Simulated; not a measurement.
**Run report: Sn₁₆Se₃₁, geometry relaxation (part 1 of 3)**

System: Sn₁₆Se₃₁ (defect cell, 47 atoms in the cell).
Method: DFT PBE, scalar-relativistic, plane waves, PAW, no spin polarisation.

The structure derives from a Materials Project entry. It belongs to a series of runs on one base structure; here: Se vacancy (site d), charge +0, atoms relaxed at the host's cell.

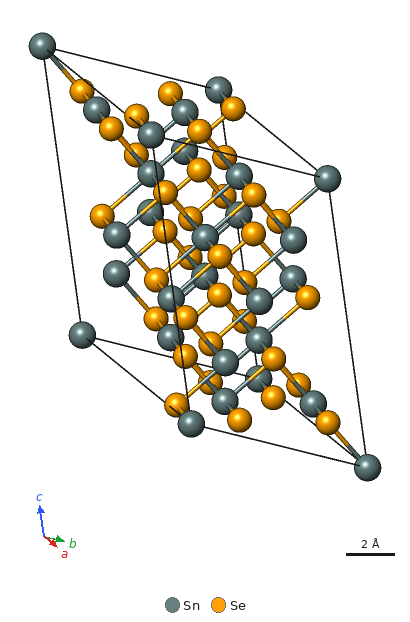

**Figure 1.** The starting structure (ball-and-stick view of the cell of the calculation, seen slightly off an axis). An atom can appear more than once, as a periodic image. Near neighbours in the periodic cell (some may lie outside the picture): Sn has 6 Se at 2.75 Å; Sn has 5 Se at 2.75 Å; Se has 3 Sn at 2.75 Å.

Input file
```yaml
crystal:
  lattice:
    - [-7.7433446302, 6.7059331599, -6.9711010488]
    - [7.7433446301, 6.7059331601, 6.9711010488]
    - [7.7433446302, -6.7059331599, -6.9711010488]
  atoms:
    - { symbol: Sn, position: [0.5, 0.0, 0.5] }
    - { symbol: Sn, position: [0.0, 0.0, 0.0] }
    - { symbol: Sn, position: [0.75, 0.125, 0.375] }
    - { symbol: Sn, position: [0.25, 0.125, 0.875] }
    - { symbol: Sn, position: [0.5, 0.25, 0.75] }
    - { symbol: Sn, position: [0.0, 0.25, 0.25] }
    - { symbol: Sn, position: [0.75, 0.375, 0.625] }
    - { symbol: Sn, position: [0.25, 0.375, 0.125] }
    - { symbol: Sn, position: [0.5, 0.5, 0.0] }
    - { symbol: Sn, position: [0.0, 0.5, 0.5] }
    - { symbol: Sn, position: [0.75, 0.625, 0.875] }
    - { symbol: Sn, position: [0.25, 0.625, 0.375] }
    - { symbol: Sn, position: [0.5, 0.75, 0.25] }
    - { symbol: Sn, position: [0.75, 0.875, 0.125] }
    - { symbol: Sn, position: [0.0, 0.75, 0.75] }
    - { symbol: Sn, position: [0.25, 0.875, 0.625] }
    - { symbol: Se, position: [0.6977026068, 0.2083333333, 0.7393692734] }
    - { symbol: Se, position: [0.4477026068, 0.3333333333, 0.1143692734] }
    - { symbol: Se, position: [0.9477026068, 0.3333333333, 0.6143692734] }
    - { symbol: Se, position: [0.1977026068, 0.4583333333, 0.4893692734] }
    - { symbol: Se, position: [0.6977026068, 0.4583333333, 0.9893692734] }
    - { symbol: Se, position: [0.4477026068, 0.5833333333, 0.3643692734] }
    - { symbol: Se, position: [0.9477026068, 0.5833333333, 0.8643692734] }
    - { symbol: Se, position: [0.1977026068, 0.7083333333, 0.7393692734] }
    - { symbol: Se, position: [0.6977026068, 0.7083333333, 0.2393692734] }
    - { symbol: Se, position: [0.4477026068, 0.8333333333, 0.6143692734] }
    - { symbol: Se, position: [0.9477026068, 0.8333333333, 0.1143692734] }
    - { symbol: Se, position: [0.1977026068, 0.9583333333, 0.9893692734] }
    - { symbol: Se, position: [0.4477026068, 0.0833333333, 0.8643692734] }
    - { symbol: Se, position: [0.6977026068, 0.9583333333, 0.4893692734] }
    - { symbol: Se, position: [0.9477026068, 0.0833333333, 0.3643692734] }
    - { symbol: Se, position: [0.5522973932, 0.1666666667, 0.3856307265] }
    - { symbol: Se, position: [0.0522973932, 0.1666666667, 0.8856307266] }
    - { symbol: Se, position: [0.8022973932, 0.2916666667, 0.2606307265] }
    - { symbol: Se, position: [0.3022973932, 0.2916666667, 0.7606307266] }
    - { symbol: Se, position: [0.5522973932, 0.4166666667, 0.6356307266] }
    - { symbol: Se, position: [0.0522973932, 0.4166666667, 0.1356307266] }
    - { symbol: Se, position: [0.8022973932, 0.5416666667, 0.5106307266] }
    - { symbol: Se, position: [0.3022973932, 0.5416666667, 0.0106307265] }
    - { symbol: Se, position: [0.5522973932, 0.6666666667, 0.8856307266] }
    - { symbol: Se, position: [0.0522973932, 0.6666666667, 0.3856307265] }
    - { symbol: Se, position: [0.8022973932, 0.7916666667, 0.7606307266] }
    - { symbol: Se, position: [0.3022973932, 0.7916666667, 0.2606307266] }
    - { symbol: Se, position: [0.5522973932, 0.9166666667, 0.1356307266] }
    - { symbol: Se, position: [0.8022973932, 0.0416666667, 0.0106307266] }
    - { symbol: Se, position: [0.0522973932, 0.9166666667, 0.6356307266] }
    - { symbol: Se, position: [0.3022973932, 0.0416666667, 0.5106307266] }
  host:
    lattice:
      - [3.8716723151, 0.0, 0.0]
      - [-1.9358361576, 3.35296658, 0.0]
      - [0.0, 0.0, 6.9711010488]
    atoms:
      - { symbol: Sn, position: [0.0, 0.0, 0.0] }
      - { symbol: Se, position: [0.6666666667, 0.3333333333, 0.7712614531] }
      - { symbol: Se, position: [0.3333333333, 0.6666666667, 0.2287385469] }
basis:
  ecutwfc: 420
  xc_grid: 2
kpoints:
  mp_grid: { grid: [2, 2, 2], shift: [0.5, 0.5, 0.5] }
hamiltonian:
  xc: pbe
scf:
  occupations: { method: gaussian, width: 0.01 }
output:
  forces: true
  stress: false
  eigenvalues: true
  charged_corrections:
    defect_position: [0.19770261, 0.20833333, 0.23936927]
    epsilon: [[20.9559, 0.0, 0.0], [0.0, 20.9559, 0.0], [0.0, 0.0, 5.144]]
  write_density: true
  write_potential: true
  elf: true
  volumetric_format: npy
relax:
  adjacent_minimum: "off"
  f_tol: 0.025
  max_steps: 45
```

Launched with:
```bash
dft run input.yaml --threads 4 --pin off --max-ram 10240MiB --backend cpu --events-out ev --progress --plain --runs-dir out
```

What the program printed
```
Engine: dft, x86_64-unknown-linux-gnu
Pseudopotentials: kind: paw
Pseudopotential: Sn, paw, valence charge 14, recommended cutoff 420 eV (normal), Sn.paw
Pseudopotential: Se, paw, valence charge 16, recommended cutoff 420 eV (normal), Se.paw
Functional definition: PBE
  parameter kappa = 0.804
  parameter beta = 0.06672455060314922
  exchange = pbe_x(kappa = kappa, mu = beta*pi^2/3)
  correlation = pbe_c(beta = beta)
Crystal: 47 atoms, lattice volume = 1447.935 Å³
Basis set: ecut = 420 eV, 28301 PW (Γ), exchange–correlation on 180×180×180 points (8 copies of the dense FFT grid, shifted against one another)
Bands: 432, of which v1, the nominal top of the filled ones, is band 360 counted from 1 (359 counted from 0)
Symmetry: 2 space group operations
Space group: Cm (ITA 8), of the structure as read, at distance tolerance 1.1e-4 Å
k-points: 4 of 8 (time reversal used)
Non-local potential: Sn, projectors of the file, l = 0: 2, l = 1: 2, l = 2: 2, l = 3: 2
Non-local potential: Se, projectors of the file, l = 0: 2, l = 1: 2, l = 2: 3, l = 3: 1
PAW form: soft (Blöchl's): semilocal exchange-correlation on the pseudo side does not see the compensation charge
PAW one-centre angular grid: Sn, 590 points (default); XC on 64 Gauss nodes
PAW one-centre angular grid: Se, 590 points (default); XC on 64 Gauss nodes
Initial density: superposition of atomic densities (neutral atoms: chi_scale 0, normalization atom), corrected by the library's trained network
Initial wavefunctions: pseudopotential atomic-orbital guess
Functional: x = pbe(κ = 0.804, μ = 0.2195149727645171), c = pbe(β = 0.06672455060314922)
SCF iter   1: F=—  HF=-265943.712855 eV  |F-HF|=—  |Δ(HF+E_count)|=         —  Δρ=1.88e-3  dr2=1.54e-1  ethr=1.77e-3  ⟨swp⟩=5.8  Hψ=6238  notcnv=0  defer=47
preconditioner: auto → LDOS  [metal: Δε(μ)=0.009 eV  Ē_g=15.661 eV  σ=0.010 eV  W_gap=0.45  n_scr=340 (ndim 8)  ℏωp=19.8 eV  f_vac=0.198  D(μ)=59.52/eV (n_scr^D=496)  β→1.0]
SCF iter   2: F=—  HF=-265943.696756 eV  |F-HF|=—  |Δ(HF+E_count)|=   1.61e-2  Δρ=1.18e-3  dr2=7.31e-2  ethr=2.15e-5  ⟨swp⟩=3.0  Hψ=2851  notcnv=0  defer=262
SCF iter   3: F=—  HF=-265943.688359 eV  |F-HF|=—  |Δ(HF+E_count)|=   8.40e-3  Δρ=6.57e-4  dr2=2.99e-2  ethr=1.02e-5  ⟨swp⟩=3.0  Hψ=2316  notcnv=0  defer=262
SCF iter   4: F=—  HF=-265943.686489 eV  |F-HF|=—  |Δ(HF+E_count)|=   1.87e-3  Δρ=4.74e-4  dr2=1.93e-2  ethr=4.15e-6  ⟨swp⟩=2.5  Hψ=2314  notcnv=0  defer=262
SCF iter   5: F=—  HF=-265943.684678 eV  |F-HF|=—  |Δ(HF+E_count)|=   1.81e-3  Δρ=3.29e-4  dr2=8.12e-3  ethr=2.68e-6  ⟨swp⟩=2.0  Hψ=1815  notcnv=0  defer=262
SCF iter   6: F=—  HF=-265943.684101 eV  |F-HF|=—  |Δ(HF+E_count)|=   5.78e-4  Δρ=2.01e-4  dr2=2.36e-3  ethr=1.13e-6  ⟨swp⟩=2.5  Hψ=2626  notcnv=0  defer=262
SCF iter   7: F=—  HF=-265943.683855 eV  |F-HF|=—  |Δ(HF+E_count)|=   2.46e-4  Δρ=1.02e-4  dr2=5.05e-4  ethr=3.28e-7  ⟨swp⟩=2.0  Hψ=2287  notcnv=0  defer=262
SCF iter   8: F=—  HF=-265943.683795 eV  |F-HF|=—  |Δ(HF+E_count)|=   5.98e-5  Δρ=5.53e-5  dr2=1.49e-4  ethr=7.01e-8  ⟨swp⟩=2.0  Hψ=2727  notcnv=0  defer=262
SCF iter   9: F=—  HF=-265943.683788 eV  |F-HF|=—  |Δ(HF+E_count)|=   6.51e-6  Δρ=3.05e-5  dr2=5.55e-5  ethr=2.07e-8  ⟨swp⟩=2.0  Hψ=2287  notcnv=0  defer=262
SCF iter  10: F=—  HF=-265943.683783 eV  |F-HF|=—  |Δ(HF+E_count)|=   5.43e-6  Δρ=2.21e-5  dr2=2.08e-5  ethr=7.71e-9  ⟨swp⟩=2.0  Hψ=1840  notcnv=0  defer=262
SCF iter  11: F=-265943.683772 eV  HF=-265943.683780 eV  |F-HF|=8.20e-6  |Δ(HF+E_count)|=   2.67e-6  Δρ=1.44e-5  dr2=9.89e-6  ethr=2.17e-9  ⟨swp⟩=17.0  Hψ=17541  notcnv=0
SCF 1 converged in 11 iterations: F = -265943.683772 eV  dr2 = 9.89e-6
  greatest PAW one-centre occupation: 1.000 electrons in one spin orbital (limit 2), on the Se atom at site 44 (counted from 0), in its partial waves of l = 2
relax step   1: F+E_penalty+E_count = -265943.68377201 eV  Δ(F+E_penalty+E_count) = +0.000e0 eV  max|allowed force component| = 6.824e-1 eV/Å  Δτ_max = 0.0000 Å  (11 SCF iters, dr2 threshold 1.56e-5 eV, accepted)
Initial density: handed on by an earlier stage of this run
Initial wavefunctions: those handed on with the density
iter 1 solved again at ethr=8.57e-5 eV; its pass at ethr=3.10e-3 eV (dr2=6.17e-1 eV) is discarded
SCF iter   1: F=—  HF=-265944.153796 eV  |F-HF|=—  |Δ(HF+E_count)|=         —  Δρ=5.42e-3  dr2=6.27e-1  ethr=8.57e-5  ⟨swp⟩=1.2  Hψ=5735  notcnv=0  defer=269
preconditioner: auto → LDOS  [metal: Δε(μ)=0.005 eV  Ē_g=9.333 eV  σ=0.010 eV  W_gap=0.25  n_scr=340 (ndim 8)  ℏωp=15.4 eV  f_vac=0.194  D(μ)=53.55/eV (n_scr^D=406)  β→1.0]
SCF iter   2: F=—  HF=-265944.144831 eV  |F-HF|=—  |Δ(HF+E_count)|=   8.97e-3  Δρ=3.97e-3  dr2=5.56e-1  ethr=8.57e-5  ⟨swp⟩=3.8  Hψ=3116  notcnv=0  defer=269
SCF iter   3: F=—  HF=-265944.004634 eV  |F-HF|=—  |Δ(HF+E_count)|=   1.40e-1  Δρ=1.32e-3  dr2=1.19e-1  ethr=7.72e-5  ⟨swp⟩=3.0  Hψ=2691  notcnv=0  defer=269
SCF iter   4: F=—  HF=-265943.996034 eV  |F-HF|=—  |Δ(HF+E_count)|=   8.60e-3  Δρ=9.31e-4  dr2=7.21e-2  ethr=1.65e-5  ⟨swp⟩=2.8  Hψ=2521  notcnv=0  defer=269
SCF iter   5: F=—  HF=-265943.986882 eV  |F-HF|=—  |Δ(HF+E_count)|=   9.15e-3  Δρ=5.75e-4  dr2=1.61e-2  ethr=1.00e-5  ⟨swp⟩=3.0  Hψ=2917  notcnv=0  defer=269
SCF iter   6: F=—  HF=-265943.984725 eV  |F-HF|=—  |Δ(HF+E_count)|=   2.16e-3  Δρ=3.07e-4  dr2=3.21e-3  ethr=2.23e-6  ⟨swp⟩=2.0  Hψ=3118  notcnv=0  defer=269
SCF iter   7: F=—  HF=-265943.984446 eV  |F-HF|=—  |Δ(HF+E_count)|=   2.79e-4  Δρ=1.87e-4  dr2=1.42e-3  ethr=4.45e-7  ⟨swp⟩=2.0  Hψ=2483  notcnv=0  defer=269
SCF iter   8: F=—  HF=-265943.984256 eV  |F-HF|=—  |Δ(HF+E_count)|=   1.90e-4  Δρ=1.17e-4  dr2=6.08e-4  ethr=1.98e-7  ⟨swp⟩=2.0  Hψ=2224  notcnv=0  defer=269
SCF iter   9: F=—  HF=-265943.984179 eV  |F-HF|=—  |Δ(HF+E_count)|=   7.67e-5  Δρ=7.40e-5  dr2=2.29e-4  ethr=8.44e-8  ⟨swp⟩=2.0  Hψ=2276  notcnv=0  defer=269
SCF iter  10: F=—  HF=-265943.984147 eV  |F-HF|=—  |Δ(HF+E_count)|=   3.21e-5  Δρ=4.33e-5  dr2=7.63e-5  ethr=3.19e-8  ⟨swp⟩=2.0  Hψ=2083  notcnv=0  defer=269
SCF iter  11: F=—  HF=-265943.984141 eV  |F-HF|=—  |Δ(HF+E_count)|=   5.98e-6  Δρ=2.78e-5  dr2=3.16e-5  ethr=4.04e-9  ⟨swp⟩=17.0  Hψ=17253  notcnv=0
SCF iter  12: F=-265943.984127 eV  HF=-265943.984140 eV  |F-HF|=1.32e-5  |Δ(HF+E_count)|=   1.01e-6  Δρ=2.00e-5  dr2=1.65e-5  ethr=4.04e-9  ⟨swp⟩=11.0  Hψ=15020  notcnv=0
SCF 2 converged in 12 iterations: F = -265943.984127 eV  dr2 = 1.65e-5
[... from here on the iterations of each SCF are left out, up to the last one ...]
relax step   2: F+E_penalty+E_count = -265943.98412706 eV  Δ(F+E_penalty+E_count) = -3.004e-1 eV  max|allowed force component| = 4.641e-1 eV/Å  Δτ_max = 0.1947 Å  (12 SCF iters, dr2 threshold 2.91e-5 eV, accepted)
preconditioner: auto → LDOS  [insulator: Δε(μ)=0.015 eV  Ē_g=9.344 eV  σ=0.010 eV  W_gap=0.71  n_scr=340 (ndim 8)  ℏωp=15.4 eV  f_vac=0.196  D(μ)=32.02/eV (n_scr^D=188)  ε∞_Penn≈3.7  β→1.0]
SCF 3 converged in 10 iterations: F = -265944.104888 eV  dr2 = 3.71e-6
relax step   3: F+E_penalty+E_count = -265944.10488762 eV  Δ(F+E_penalty+E_count) = -1.208e-1 eV  max|allowed force component| = 3.865e-1 eV/Å  Δτ_max = 0.1520 Å  (10 SCF iters, dr2 threshold 1.35e-5 eV, accepted)
preconditioner: auto → LDOS  [insulator: Δε(μ)=0.015 eV  Ē_g=9.394 eV  σ=0.010 eV  W_gap=0.70  n_scr=340 (ndim 8)  ℏωp=15.4 eV  f_vac=0.200  D(μ)=32.74/eV (n_scr^D=188)  ε∞_Penn≈3.7  β→1.0]
SCF 4 converged in 6 iterations: F = -265944.190294 eV  dr2 = 5.50e-5
relax step   4: F+E_penalty+E_count = -265944.19029417 eV  Δ(F+E_penalty+E_count) = -8.541e-2 eV  max|allowed force component| = 1.710e-1 eV/Å  Δτ_max = 0.1268 Å  (6 SCF iters, dr2 threshold 6.91e-5 eV, accepted)
preconditioner: auto → LDOS  [insulator: Δε(μ)=0.018 eV  Ē_g=9.380 eV  σ=0.010 eV  W_gap=0.80  n_scr=340 (ndim 8)  ℏωp=15.4 eV  f_vac=0.199  D(μ)=24.80/eV (n_scr^D=144)  ε∞_Penn≈3.7  β→1.0]
SCF 5 converged in 7 iterations: F = -265944.219229 eV  dr2 = 1.51e-6
relax step   5: F+E_penalty+E_count = -265944.21922891 eV  Δ(F+E_penalty+E_count) = -2.893e-2 eV  max|allowed force component| = 6.262e-2 eV/Å  Δτ_max = 0.0571 Å  (7 SCF iters, dr2 threshold 5.73e-6 eV, accepted)
preconditioner: auto → LDOS  [insulator: Δε(μ)=0.021 eV  Ē_g=9.377 eV  σ=0.010 eV  W_gap=0.86  n_scr=340 (ndim 8)  ℏωp=15.4 eV  f_vac=0.199  D(μ)=18.76/eV (n_scr^D=78)  ε∞_Penn≈3.7  β→1.0]
SCF 6 converged in 8 iterations: F = -265944.220539 eV  dr2 = 3.18e-8
relax step   6: F+E_penalty+E_count = -265944.22053920 eV  Δ(F+E_penalty+E_count) = -1.310e-3 eV  max|allowed force component| = 3.123e-2 eV/Å  Δτ_max = 0.0284 Å  (8 SCF iters, accepted)
SCF iter   1: F=—  HF=-265944.224116 eV  |F-HF|=—  |Δ(HF+E_count)|=         —  Δρ=9.29e-4  dr2=1.02e-2  ethr=1.35e-5  ⟨swp⟩=3.0  Hψ=3037  notcnv=0  defer=265
preconditioner: auto → LDOS  [insulator: Δε(μ)=0.021 eV  Ē_g=9.377 eV  σ=0.010 eV  W_gap=0.86  n_scr=340 (ndim 8)  ℏωp=15.4 eV  f_vac=0.199  D(μ)=18.71/eV (n_scr^D=78)  ε∞_Penn≈3.7  β→1.0]
SCF iter   2: F=—  HF=-265944.223642 eV  |F-HF|=—  |Δ(HF+E_count)|=   4.74e-4  Δρ=5.59e-4  dr2=6.97e-3  ethr=1.41e-6  ⟨swp⟩=2.0  Hψ=3391  notcnv=0  defer=265
SCF iter   3: F=—  HF=-265944.221276 eV  |F-HF|=—  |Δ(HF+E_count)|=   2.37e-3  Δρ=1.01e-4  dr2=2.95e-4  ethr=9.68e-7  ⟨swp⟩=2.2  Hψ=2307  notcnv=0  defer=265
SCF iter   4: F=—  HF=-265944.221224 eV  |F-HF|=—  |Δ(HF+E_count)|=   5.18e-5  Δρ=3.00e-5  dr2=3.30e-5  ethr=4.10e-8  ⟨swp⟩=2.0  Hψ=2284  notcnv=0  defer=265
SCF iter   5: F=—  HF=-265944.221952 eV  |F-HF|=—  |Δ(HF+E_count)|=   7.28e-4  Δρ=1.51e-5  dr2=8.99e-6  ethr=4.58e-9  ⟨swp⟩=2.0  Hψ=2284  notcnv=0  defer=265
SCF iter   6: F=—  HF=-265944.221951 eV  |F-HF|=—  |Δ(HF+E_count)|=   1.44e-6  Δρ=6.74e-6  dr2=1.79e-6  ethr=1.25e-9  ⟨swp⟩=2.0  Hψ=2280  notcnv=0  defer=265
SCF iter   7: F=—  HF=-265944.221951 eV  |F-HF|=—  |Δ(HF+E_count)|=   3.18e-7  Δρ=2.67e-6  dr2=2.48e-7  ethr=2.49e-10  ⟨swp⟩=2.0  Hψ=2034  notcnv=0  defer=265
SCF iter   8: F=-265944.221951 eV  HF=-265944.221951 eV  |F-HF|=1.61e-8  |Δ(HF+E_count)|=   2.47e-8  Δρ=8.14e-7  dr2=2.20e-8  ethr=1.39e-11  ⟨swp⟩=14.2  Hψ=11832  notcnv=0
SCF 7 converged in 8 iterations: F = -265944.221951 eV  dr2 = 2.20e-8
relax step   7: F+E_penalty+E_count = -265944.22195069 eV  Δ(F+E_penalty+E_count) = -1.411e-3 eV  max|allowed force component| = 2.208e-2 eV/Å  Δτ_max = 0.0193 Å  (8 SCF iters, accepted)
```

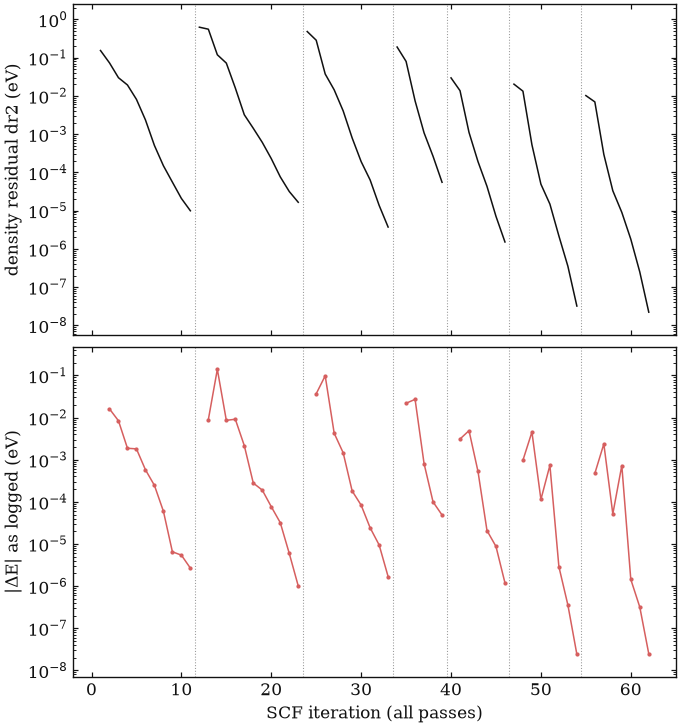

**Figure 2.** Convergence of the self-consistent field: density residual dr2 and size of the energy change against the SCF iteration. The dotted lines part the SCF passes of the relaxation: geometry steps, rejected trials and re-solves on a re-selected basis. The 7 passes take 6 to 12 iterations each, 62 in all.

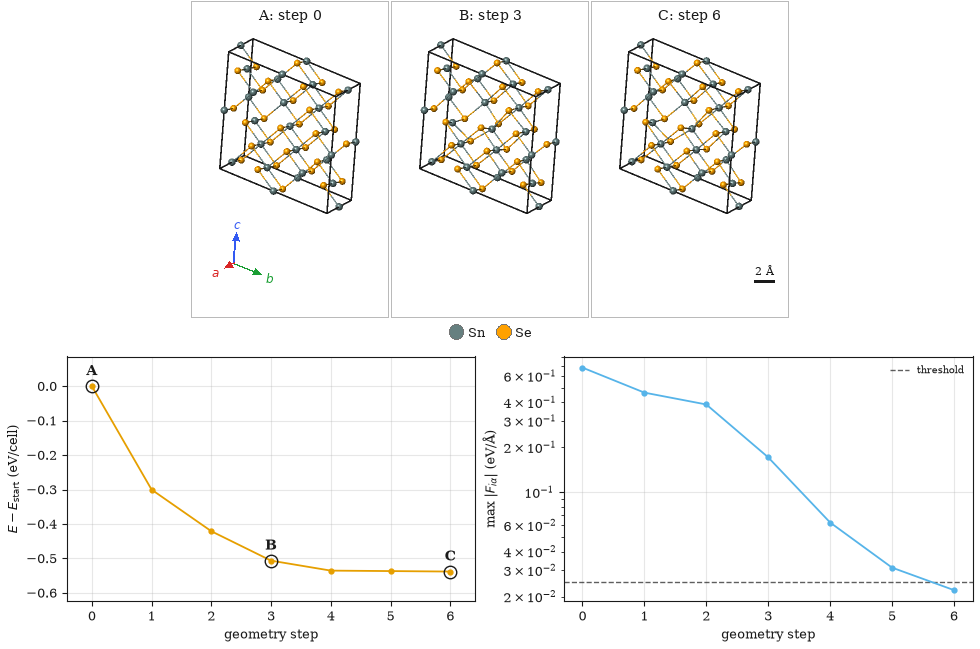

**Figure 3.** Frames of the relaxation (ball-and-stick view of the cell of the calculation (origin shifted), seen slightly off an axis) above the curves, on which the letters mark them (the first geometry is step 0 here and step 1 in the log).

Cost: the PBE relaxation behind this (47 atoms in its input) took 13 min of wall time on 4 threads of Intel Xeon Platinum 8488C (Sapphire Rapids), with a peak memory of 6.3 GiB. The machine was shared, and the program was a development build.
